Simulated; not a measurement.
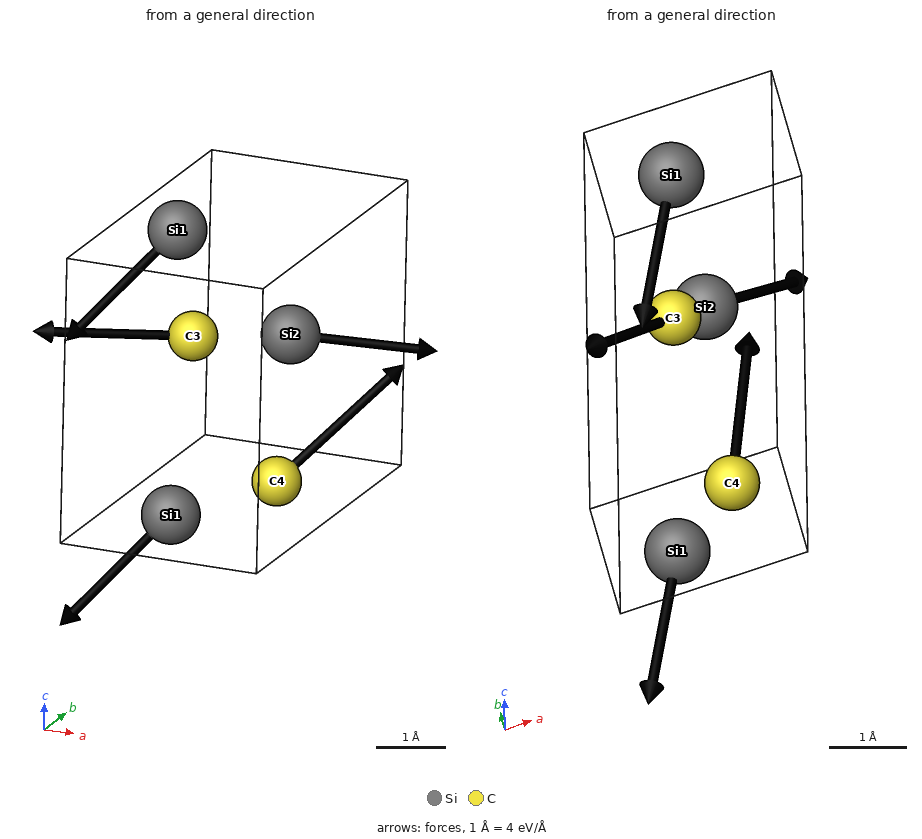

View from two general directions, drawn as a spheres-only model. The wireframe shows the cell (the run's own, in a reduced setting). The arrows are the computed forces on the atoms.

System: SiC. Setup: DFT r2SCAN, scalar-relativistic, plane waves, PAW; a plane-wave cutoff of 500 eV, k-points about 0.21 Å⁻¹ apart, Gaussian smearing of 0.05 eV, no spin polarisation.

### Is the structure at rest?

No. The atoms still feel forces of up to about 8.7 eV/Å, far above a usual threshold of 0.01 to 0.03 eV/Å.

### State the average force for each kind of atom.

Mean magnitudes: about Si 7.3 eV/Å, C 8.4 eV/Å.

The initial geometry was a structure as deposited in the Crystallography Open Database. The cell was then strained or its atoms displaced on purpose. It went into a calculation with the program.

Cost: the r2SCAN single point behind this (4 atoms in its input) took 38 s of wall time on one thread of Intel Xeon Platinum 8488C (Sapphire Rapids), with a peak memory of 0.76 GiB. The host was shared, and the program was a development build.
